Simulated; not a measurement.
# Charge state −1 of V_F in BaSnF6 (R-3)

One charge state (−1) of a vacancy in BaSnF6 (R-3), run in a cell of 64 host atoms with 1 F taken out.

Main program and level: unnamed code; plane-wave PAW DFT, PBEsol; relaxation and single points of a defect supercell at fixed charge in a uniform background.

## 1. The starting structure

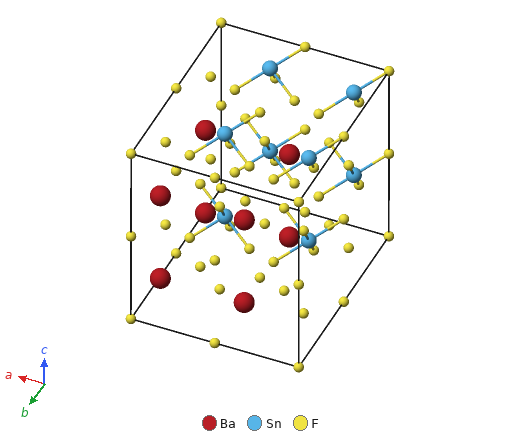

The cell as given, from a free direction (barium red, tin blue, fluorine yellow). Bonds to atoms that aren't drawn are left out. Some periodic images of atoms are drawn too.

The cell holds 63 atoms: 8 Ba, 8 Sn and 47 F. Its edges and angles: a = 9.874 Å, b = 9.874 Å, c = 9.874 Å, α = 97.5°, β = 97.5°, γ = 97.5°. It derives from BaSnF6 (space group R-3). Nearest the centre at fractional (0.629, 0.585, 0.284): Sn50 at 1.98 Å, F51 at 2.69 Å, F55 at 2.69 Å, Ba56 at 2.79 Å, F38 at 2.79 Å, F21 at 2.79 Å, F7 at 2.82 Å, Ba49 at 2.90 Å. The cell carries charge −1.

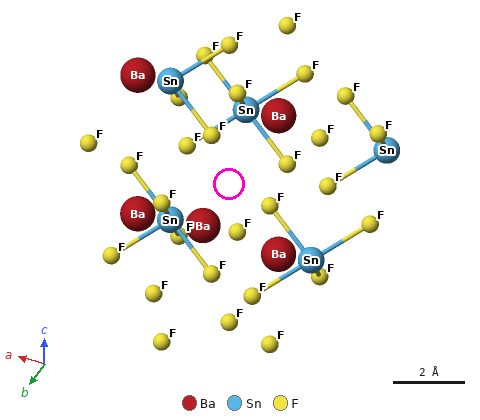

The atoms within 5 Å of the centre. A ring marks the centre wherever it is empty. Bonds to atoms that aren't drawn are left out.

Known beforehand: the electronic dielectric constant, (2.44, 2.44, 2.55), and the static one, (10.54, 10.54, 10.08), from a response run on this crystal (DFPT, PBEsol) at that run's own cell.

The cell's shortest repeat is 9.9 Å.

## 2. Geometry, PBEsol

Each atom starts 0.05 Å or so off its site in a random direction. Forces are taken at one point at (¼, ¼, ¼). The cell holds 1 electron more than the neutral one, with a uniform background that keeps it neutral on the whole.

Input file qm1.relax/input.yaml:

```yaml
crystal:
  lattice:
    - [7.42103056, 4.28453396, 4.90544126]
    - [-7.42103056, 4.28453396, 4.90544126]
    - [0.0, -8.56906801, 4.90544117]
  atoms:
    - { symbol: Ba, position: [0.0, 0.0, 0.0] }
    - { symbol: Sn, position: [0.25, 0.25, 0.25] }
    - { symbol: F, position: [0.12931009, 0.08510927, 0.28427489] }
    - { symbol: F, position: [0.28427489, 0.12931009, 0.08510927] }
    - { symbol: F, position: [0.41489073, 0.21572511, 0.37068991] }
    - { symbol: F, position: [0.21572511, 0.37068991, 0.41489073] }
    - { symbol: F, position: [0.37068991, 0.41489073, 0.21572511] }
    - { symbol: F, position: [0.08510927, 0.28427489, 0.12931009] }
    - { symbol: Ba, position: [0.0, 0.0, 0.5] }
    - { symbol: Sn, position: [0.25, 0.25, 0.75] }
    - { symbol: F, position: [0.12931009, 0.08510927, 0.78427489] }
    - { symbol: F, position: [0.28427489, 0.12931009, 0.58510927] }
    - { symbol: F, position: [0.41489073, 0.21572511, 0.87068991] }
    - { symbol: F, position: [0.21572511, 0.37068991, 0.91489073] }
    - { symbol: F, position: [0.37068991, 0.41489073, 0.71572511] }
    - { symbol: F, position: [0.08510927, 0.28427489, 0.62931009] }
    - { symbol: Ba, position: [0.0, 0.5, 0.0] }
    - { symbol: Sn, position: [0.25, 0.75, 0.25] }
    - { symbol: F, position: [0.12931009, 0.58510927, 0.28427489] }
    - { symbol: F, position: [0.28427489, 0.62931009, 0.08510927] }
    - { symbol: F, position: [0.41489073, 0.71572511, 0.37068991] }
    - { symbol: F, position: [0.21572511, 0.87068991, 0.41489073] }
    - { symbol: F, position: [0.37068991, 0.91489073, 0.21572511] }
    - { symbol: F, position: [0.08510927, 0.78427489, 0.12931009] }
    - { symbol: Ba, position: [0.0, 0.5, 0.5] }
    - { symbol: Sn, position: [0.25, 0.75, 0.75] }
    - { symbol: F, position: [0.12931009, 0.58510927, 0.78427489] }
    - { symbol: F, position: [0.28427489, 0.62931009, 0.58510927] }
    - { symbol: F, position: [0.41489073, 0.71572511, 0.87068991] }
    - { symbol: F, position: [0.21572511, 0.87068991, 0.91489073] }
    - { symbol: F, position: [0.37068991, 0.91489073, 0.71572511] }
    - { symbol: F, position: [0.08510927, 0.78427489, 0.62931009] }
    - { symbol: Ba, position: [0.5, 0.0, 0.0] }
    - { symbol: Sn, position: [0.75, 0.25, 0.25] }
    - { symbol: F, position: [0.62931009, 0.08510927, 0.28427489] }
    - { symbol: F, position: [0.78427489, 0.12931009, 0.08510927] }
    - { symbol: F, position: [0.91489073, 0.21572511, 0.37068991] }
    - { symbol: F, position: [0.71572511, 0.37068991, 0.41489073] }
    - { symbol: F, position: [0.87068991, 0.41489073, 0.21572511] }
    - { symbol: F, position: [0.58510927, 0.28427489, 0.12931009] }
    - { symbol: Ba, position: [0.5, 0.0, 0.5] }
    - { symbol: Sn, position: [0.75, 0.25, 0.75] }
    - { symbol: F, position: [0.62931009, 0.08510927, 0.78427489] }
    - { symbol: F, position: [0.78427489, 0.12931009, 0.58510927] }
    - { symbol: F, position: [0.91489073, 0.21572511, 0.87068991] }
    - { symbol: F, position: [0.71572511, 0.37068991, 0.91489073] }
    - { symbol: F, position: [0.87068991, 0.41489073, 0.71572511] }
    - { symbol: F, position: [0.58510927, 0.28427489, 0.62931009] }
    - { symbol: Ba, position: [0.5, 0.5, 0.0] }
    - { symbol: Sn, position: [0.75, 0.75, 0.25] }
    - { symbol: F, position: [0.78427489, 0.62931009, 0.08510927] }
    - { symbol: F, position: [0.91489073, 0.71572511, 0.37068991] }
    - { symbol: F, position: [0.71572511, 0.87068991, 0.41489073] }
    - { symbol: F, position: [0.87068991, 0.91489073, 0.21572511] }
    - { symbol: F, position: [0.58510927, 0.78427489, 0.12931009] }
    - { symbol: Ba, position: [0.5, 0.5, 0.5] }
    - { symbol: Sn, position: [0.75, 0.75, 0.75] }
    - { symbol: F, position: [0.62931009, 0.58510927, 0.78427489] }
    - { symbol: F, position: [0.78427489, 0.62931009, 0.58510927] }
    - { symbol: F, position: [0.91489073, 0.71572511, 0.87068991] }
    - { symbol: F, position: [0.71572511, 0.87068991, 0.91489073] }
    - { symbol: F, position: [0.87068991, 0.91489073, 0.71572511] }
    - { symbol: F, position: [0.58510927, 0.78427489, 0.62931009] }
  host:
    repeats: [2, 2, 2]
    atoms:
      - { symbol: Ba, position: [0.0, 0.0, 0.0] }
      - { symbol: Sn, position: [0.5, 0.5, 0.5] }
      # ... 6 more atoms of the perfect host
total_charge: -1
basis:
  ecutwfc: 420
  xc_grid: 2
hamiltonian:
  xc: pbesol
kpoints:
  mp_grid: { grid: [1, 1, 1], shift: [0.25, 0.25, 0.25] }
scf:
  occupations: { method: fixed }
  max_iter: 100
output:
  forces: true
  charged_corrections:
    epsilon: [2.44, 2.44, 2.55]
    static_epsilon: [10.54, 10.54, 10.08]
    defect_position: [0.62931, 0.585109, 0.284275]
relax:
  f_tol: 0.02
  max_steps: 80
  random_displacement: { amplitude: 0.05, seed: 8388 }
checkpoint:
  write: "../qm1.relax.run"
  compress: false
  write_wavefunctions: true
  write_every: 100000
```

Run with:

```console
$ dft run input.yaml --threads 4 --pin off --max-ram 7536MiB --backend cpu --events-out ev --progress --plain --runs-dir out
```

Numbers of over 12 decimals in the logs are rounded to 6 here.

What it wrote:

```text
[... repeated set-up lines and file paths are left out, and long positions are rounded to six places ...]
Engine: dft, aarch64-unknown-linux-gnu
Pseudopotentials: kind: paw
Pseudopotential: Ba, paw, valence charge 10, recommended cutoff 420 eV (normal), Ba.paw
Pseudopotential: Sn, paw, valence charge 14, recommended cutoff 420 eV (normal), Sn.paw
Pseudopotential: F, paw, valence charge 7, recommended cutoff 420 eV (normal), F.paw
Functional definition: PBEsol
  exchange = pbesol_x
  correlation = pbesol_c
Crystal: 63 atoms, lattice volume = 935.830 Å³
Basis set: ecut = 420 eV, 18341 PW (Γ), exchange–correlation on 144×144×144 points (8 copies of the dense FFT grid, shifted against one another)
Bands: 324, of which v1, the nominal top of the filled ones, is band 261 counted from 1 (260 counted from 0)
Symmetry: 1 space group operations
k-points: 1
Non-local potential: Ba, projectors of the file, l = 0: 3, l = 1: 2, l = 2: 2, l = 3: 2
Non-local potential: Sn, projectors of the file, l = 0: 2, l = 1: 2, l = 2: 2, l = 3: 2
Non-local potential: F, projectors of the file, l = 0: 2, l = 1: 2, l = 2: 1
PAW form: soft (Blöchl's): semilocal exchange-correlation on the pseudo side does not see the compensation charge
PAW frozen core: Ba, regenerated for the run's functional, and the local potential with it (the file was generated under x = pbe(κ = 0.804, μ = 0.219515), c = pbe(β = 0.066725))
PAW frozen core: Sn, regenerated for the run's functional, and the local potential with it (the file was generated under x = pbe(κ = 0.804, μ = 0.219515), c = pbe(β = 0.066725))
PAW frozen core: F, regenerated for the run's functional, and the local potential with it (the file was generated under x = pbe(κ = 0.804, μ = 0.219515), c = pbe(β = 0.066725))
PAW one-centre angular grid: Ba, 194 points (default); XC on 64 Gauss nodes
PAW one-centre angular grid: Sn, 590 points (default); XC on 64 Gauss nodes
PAW one-centre angular grid: F, 110 points (default); XC on 64 Gauss nodes
Initial density: superposition of atomic densities (neutral atoms scaled as one to the charged cell's electrons: chi_scale 0, normalization atom), corrected by the library's trained network
Initial wavefunctions: pseudopotential atomic-orbital guess
Functional: x = pbesol(κ = 0.804, μ = 0.123457), c = pbesol(β = 0.046)
SCF iter   1: F=—  HF=-132174.518681 eV  |F-HF|=—  |Δ(HF+E_count)|=         —  Δρ=2.37e-2  dr2=7.14e0  ethr=1.77e-3  ⟨swp⟩=5.0  Hψ=1144  notcnv=0  defer=61
preconditioner: auto → Resta (q_TF=auto, 2.475 Å⁻¹)  ε∞=3.3  [insulator: Δε(μ)=2.267 eV  Ē_g=18.251 eV  n_scr=224 (ndim 8)  ℏωp=27.7 eV  f_vac=0.070  ε∞_Penn≈3.3]
SCF iter   2: F=—  HF=-132172.527601 eV  |F-HF|=—  |Δ(HF+E_count)|=    1.99e0  Δρ=7.37e-3  dr2=1.30e0  ethr=1.37e-3  ⟨swp⟩=2.0  Hψ=526  notcnv=0  defer=56
SCF iter   3: F=—  HF=-132172.223444 eV  |F-HF|=—  |Δ(HF+E_count)|=   3.04e-1  Δρ=3.29e-3  dr2=1.08e-1  ethr=2.50e-4  ⟨swp⟩=3.0  Hψ=520  notcnv=0  defer=60
SCF iter   4: F=—  HF=-132172.207931 eV  |F-HF|=—  |Δ(HF+E_count)|=   1.55e-2  Δρ=1.67e-3  dr2=7.25e-2  ethr=2.06e-5  ⟨swp⟩=3.0  Hψ=563  notcnv=0  defer=61
SCF iter   5: F=—  HF=-132172.214036 eV  |F-HF|=—  |Δ(HF+E_count)|=   6.10e-3  Δρ=2.76e-3  dr2=1.64e-1  ethr=1.39e-5  ⟨swp⟩=3.0  Hψ=480  notcnv=0  defer=61  recentre
SCF iter   6: F=—  HF=-132172.208909 eV  |F-HF|=—  |Δ(HF+E_count)|=   5.13e-3  Δρ=1.37e-3  dr2=6.19e-2  ethr=1.39e-5  ⟨swp⟩=2.0  Hψ=559  notcnv=0  defer=61
SCF iter   7: F=—  HF=-132172.202526 eV  |F-HF|=—  |Δ(HF+E_count)|=   6.38e-3  Δρ=3.14e-4  dr2=2.74e-3  ethr=1.19e-5  ⟨swp⟩=2.0  Hψ=278  notcnv=0  defer=61
SCF iter   8: F=—  HF=-132172.202971 eV  |F-HF|=—  |Δ(HF+E_count)|=   4.45e-4  Δρ=1.33e-4  dr2=2.73e-4  ethr=5.26e-7  ⟨swp⟩=2.0  Hψ=433  notcnv=0  defer=56
SCF iter   9: F=—  HF=-132172.202961 eV  |F-HF|=—  |Δ(HF+E_count)|=   1.04e-5  Δρ=4.10e-5  dr2=3.35e-5  ethr=5.23e-8  ⟨swp⟩=2.0  Hψ=479  notcnv=0  defer=56
SCF iter  10: F=-132172.202960 eV  HF=-132172.202961 eV  |F-HF|=8.76e-7  |Δ(HF+E_count)|=   5.54e-8  Δρ=1.39e-5  dr2=2.69e-6  ethr=1.92e-9  ⟨swp⟩=5.0  Hψ=985  notcnv=0
SCF 1 converged in 10 iterations: F = -132172.202960 eV  dr2 = 2.69e-6
  greatest PAW one-centre occupation: 0.998 electrons in one spin orbital (limit 2), on the Sn atom at site 25 (counted from 0), in its partial waves of l = 2
relax step   1: F+E_penalty+E_count = -132172.20295966 eV  Δ(F+E_penalty+E_count) = +0.000e0 eV  max|allowed force component| = 2.811e0 eV/Å  Δτ_max = 0.0000 Å  (10 SCF iters, dr2 threshold 1.00e-5 eV, accepted)
[... the SCF cycles and remarks between the steps are left out from here to the last step ...]
relax step   2: F+E_penalty+E_count = -132174.08792486 eV  Δ(F+E_penalty+E_count) = -1.885e0 eV  max|allowed force component| = 2.109e0 eV/Å  Δτ_max = 0.1950 Å  (7 SCF iters, dr2 threshold 1.00e-4 eV, accepted)
relax step   3: F+E_penalty+E_count = -132174.71921716 eV  Δ(F+E_penalty+E_count) = -6.313e-1 eV  max|allowed force component| = 3.858e-1 eV/Å  Δτ_max = 0.1947 Å  (6 SCF iters, dr2 threshold 1.00e-4 eV, accepted)
relax step   4: F+E_penalty+E_count = -132174.83861048 eV  Δ(F+E_penalty+E_count) = -1.194e-1 eV  max|allowed force component| = 4.096e-1 eV/Å  Δτ_max = 0.1466 Å  (7 SCF iters, dr2 threshold 9.30e-6 eV, accepted)
relax step   5: F+E_penalty+E_count = -132174.87967108 eV  Δ(F+E_penalty+E_count) = -4.106e-2 eV  max|allowed force component| = 1.638e-1 eV/Å  Δτ_max = 0.0297 Å  (6 SCF iters, dr2 threshold 1.05e-5 eV, accepted)
relax step   6: F+E_penalty+E_count = -132174.88312481 eV  Δ(F+E_penalty+E_count) = -3.454e-3 eV  max|allowed force component| = 1.025e-1 eV/Å  Δτ_max = 0.0878 Å  (7 SCF iters, dr2 threshold 4.29e-6 eV, accepted)
relax step   7: F+E_penalty+E_count = -132174.90341148 eV  Δ(F+E_penalty+E_count) = -2.029e-2 eV  max|allowed force component| = 4.612e-2 eV/Å  Δτ_max = 0.0496 Å  (6 SCF iters, dr2 threshold 1.68e-6 eV, accepted)
relax step   8: F+E_penalty+E_count = -132174.90664892 eV  Δ(F+E_penalty+E_count) = -3.237e-3 eV  max|allowed force component| = 3.486e-2 eV/Å  Δτ_max = 0.0381 Å  (7 SCF iters, dr2 threshold 4.31e-7 eV, accepted)
relax step   9: F+E_penalty+E_count = -132174.90723459 eV  Δ(F+E_penalty+E_count) = -5.857e-4 eV  max|allowed force component| = 3.242e-2 eV/Å  Δτ_max = 0.0153 Å  (7 SCF iters, accepted)
relax step  10: F+E_penalty+E_count = -132174.90777694 eV  Δ(F+E_penalty+E_count) = -5.423e-4 eV  max|allowed force component| = 1.285e-2 eV/Å  Δτ_max = 0.0067 Å  (5 SCF iters, dr2 threshold 6.00e-7 eV, accepted)
iter 1 solved again at ethr=1.08e-10 eV; its pass at ethr=3.10e-3 eV (dr2=5.62e-7 eV) is discarded
SCF iter   1: F=—  HF=-132174.907815 eV  |F-HF|=—  |Δ(HF+E_count)|=         —  Δρ=6.96e-6  dr2=5.62e-7  ethr=1.08e-10  ⟨swp⟩=1.0  Hψ=797  notcnv=0  defer=56
SCF iter   2: F=—  HF=-132174.907777 eV  |F-HF|=—  |Δ(HF+E_count)|=   3.79e-5  Δρ=3.84e-6  dr2=2.21e-7  ethr=1.08e-10  ⟨swp⟩=2.0  Hψ=511  notcnv=0  defer=56
SCF iter   3: F=-132174.907777 eV  HF=-132174.907777 eV  |F-HF|=4.07e-8  |Δ(HF+E_count)|=   7.69e-8  Δρ=3.41e-6  dr2=7.75e-8  ethr=1.92e-11  ⟨swp⟩=5.0  Hψ=993  notcnv=0
SCF 11 converged in 3 iterations: F = -132174.907777 eV  dr2 = 7.75e-8
relax step  11: F+E_penalty+E_count = -132174.90777703 eV  Δ(F+E_penalty+E_count) = -9.674e-8 eV  max|allowed force component| = 1.310e-2 eV/Å  Δτ_max = 0.0000 Å  (3 SCF iters, accepted)
NSCF: frozen V_eff on 1 k-points
the band table was solved once a step of the walk had ended and its energy, with any forces and stress, was formed, with the checks that follow a solve (1444 applications of the Hamiltonian). They found nothing against the state; [...]
SCF converged after 3 iterations
Free energy (F): -132174.907777 eV
Harris-Foulkes:  -132174.907777 eV  (|F-HF|=4.07e-8)
Internal energy: -132174.907777 eV  (E = F + TS)
E sigma→0 (E₀):  -132174.907777 eV
Fermi energy:    6.425796 eV
--- Per-component energies (eV) ---
  E_band       = -2785.480630
  E_kinetic    = 12557.243671
  E_local      = -39769.802563  (includes V_loc(G=0)·N_el)
  E_nonlocal   = 3713.626313
  E_hartree    = 16844.980818
  E_xc         = -8047.851020
  E_vxc        = -6611.014005  (∫ρ·V_xc dr)
  E_paw        = -82836.130921  (= ΣΔE_a)
  E_vpaw       = -6365.595516  (= ΣTr[D̂ρ^β])
  E_aug_tail   = 0.095192  (compensation charges beyond the density's cutoff)
  E_ewald      = -34642.554255
  E_core_change = 5.484987  (= ΣΔE_core)
  E_smearing   = -0.000000  (= −TS)
  E_closure    = 0.000000  (closes the sum)
  E_deformation_potential = -14.298070  (in the stress; not in F)
  Σ components = -132174.907777   (vs F -132174.907777, Δ=0.00e0)
--- Forces (eV/Å), atoms counted from 1 ---
  atom   1  Ba    -0.00090461    -0.00181616    -0.00325700
  atom   2  Sn    -0.00095798     0.00120157     0.00346078
  [... 4 atoms left out ...]
  atom   7  F     -0.00074287    -0.00167933    -0.00245836
  [... 13 atoms left out ...]
  atom  21  F     -0.00605610    -0.00136755    -0.00273811
  [... 16 atoms left out ...]
  atom  38  F      0.00298948    -0.00385823     0.00078011
  [... 10 atoms left out ...]
  atom  49  Ba    -0.00024160     0.00093601     0.00689202
  atom  50  Sn     0.00843794    -0.01309866    -0.00100133
  atom  51  F      0.00330989     0.00406249    -0.00120092
  atom  52  F      0.00034915     0.00093725     0.00342805
  atom  53  F     -0.00491871     0.00297151     0.00639926
  [... 1 atom left out ...]
  atom  55  F     -0.00758534     0.00775663    -0.00160330
  atom  56  Ba    -0.00004460     0.00754316     0.00239553
  [... 7 atoms left out ...]
  max |Σ_I F_I| component: 1.00e-4 eV/Å
--- Charged-cell corrections in eV (Makov–Payne, q = -1.000 e, ε = [10.540, 10.540, 10.080]) ---
  F (periodic)     = -132174.907777  (uncorrected; the corrections below are reported, never added to it)
  E_corr1          = +0.201651  (monopole, q²α_M/2ε̄L, of the cell on which ε is isotropic)
  F Makov-Payne    = -132174.706126  (F + E_corr1; no measured alignment; for a localised charge, not one spread in a band: unchecked)
  no potential alignment in this run, which stands beside a crystal: run the host's input off dft write-host-input, and read the two finished runs by dft place-levels (neither reads a slab, a wire or a sheet, whose cell leaves a vacuum)
--- Band table (eV) ---
  k-point 0: bands = ["-19.9462", "-19.8514", "-19.7461", "-19.7055", [... 316 left out ...] "14.6693", "14.7062", "14.7853", "14.8952"]
--- Relaxed structure (11 steps of the walk, 11 accepted, 0 SCFs on fresh bases) ---
  F+E_penalty+E_count = -132174.90777703 eV   max|allowed force component| = 1.310e-2 eV/Å
  atoms:
    - { symbol: Ba, position: [-0.007765, -0.006652, 0.011843] }
    - { symbol: Sn, position: [0.251363, 0.252419, 0.250333] }
    [... 4 atoms left out ...]
    - { symbol: F, position: [0.376734, 0.417975, 0.222685] }
    [... 13 atoms left out ...]
    - { symbol: F, position: [0.422549, 0.703974, 0.364119] }
    [... 16 atoms left out ...]
    - { symbol: F, position: [0.709157, 0.385123, 0.407649] }
    [... 10 atoms left out ...]
    - { symbol: Ba, position: [0.506529, 0.510090, -0.008134] }
    - { symbol: Sn, position: [0.733894, 0.721468, 0.265186] }
    - { symbol: F, position: [0.780823, 0.617000, 0.064260] }
    - { symbol: F, position: [0.940662, 0.722591, 0.385654] }
    - { symbol: F, position: [0.720710, 0.892389, 0.429995] }
    [... 1 atom left out ...]
    - { symbol: F, position: [0.569524, 0.777631, 0.111712] }
    - { symbol: Ba, position: [0.492403, 0.496187, 0.509770] }
    [... 7 atoms left out ...]
```

Elapsed: 2.3 min, on 4 threads of Arm Neoverse V2, shared host; peak memory 2 GiB.

Step by step:

```
step  energy less that of the first step (eV)  largest force component (eV/Å)
   1                                   0.0000                          2.8105
   2                                  -1.8850                          2.1088
   3                                  -2.5163                          0.3858
   4                                  -2.6357                          0.4096
   5                                  -2.6767                          0.1638
   6                                  -2.6802                          0.1025
   7                                  -2.7005                          0.0461
   8                                  -2.7037                          0.0349
   9                                  -2.7043                          0.0324
  10                                  -2.7048                          0.0129
  11                                  -2.7048                          0.0131
```

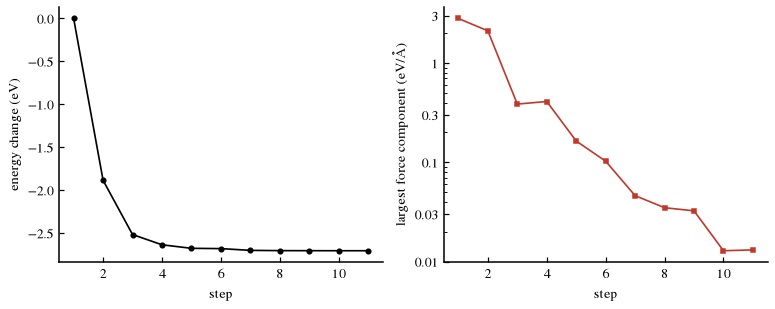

Energy and largest force along the relaxation.

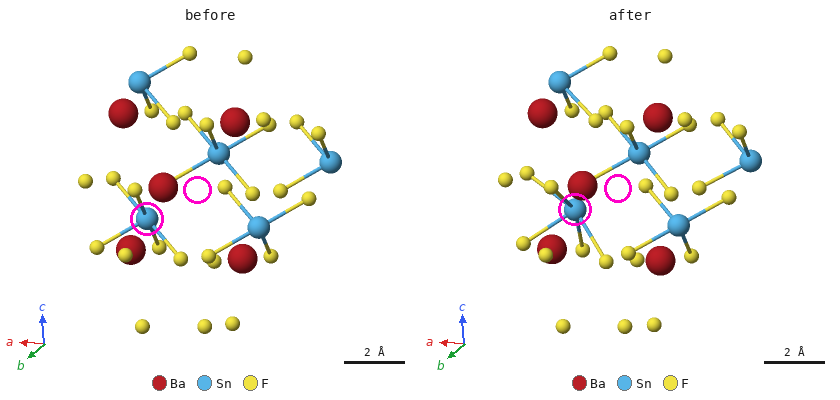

Before and after: the atoms that start within 5 Å of the centre. Sn50, which moves most, is ringed if it is among them. A ring with no atom in it marks the empty centre. Bonds to atoms that aren't drawn are left out.

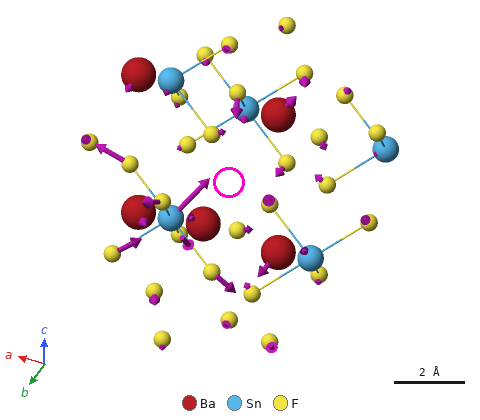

Displacements in the relaxation from the typed sites near the centre, exaggerated, the mean shift taken out; the longest in the cell stands for 0.37 Å. A ring marks the centre wherever it is empty. Bonds to atoms that aren't drawn are left out.

The atoms that moved most (Å, from the sites as typed, ahead of the random displacement, the mean shift of all atoms taken out):

```
atom      dx      dy      dz  length
Sn50   0.094  -0.321  -0.148   0.365
 F52   0.143   0.012   0.230   0.271
 F53  -0.122  -0.014   0.201   0.236
 F54   0.063  -0.141  -0.169   0.228
 F51   0.068   0.112  -0.183   0.225
 F55  -0.064   0.056  -0.199   0.216
 Ba9   0.000   0.023  -0.195   0.197
 F38  -0.154   0.097   0.000   0.181
```

The largest force component ends at 0.0131 eV/Å, within the tolerance of 0.02 eV/Å. The energy fell by 2.70 eV, counted from the randomly displaced start.

Neighbours of the ideal centre at the end:

```
atom  distance (Å)
Sn50         1.634
 F38         2.605
 F21         2.639
  F7         2.755
 F55         2.781
 F51         2.820
Ba56         2.922
Ba49         2.942
```

[end of part 1 of 2]

[Logs are printed without paths, hosts, clocks, repeated set-up lines and the standing remarks that a program may print on its own settings, such as how far it seeks lower states.]

[Hosts, paths, dates, database ids (printed as entryN), source tags and the programs' standing remarks are cut or masked in the printed files.]

[A defect's name tells the site on which it was built; relaxed atoms can leave that site.]

[For some hosts the program warned that the k-mesh of the response run may be too coarse for force constants and the static dielectric constant; such warnings are not shown here.]
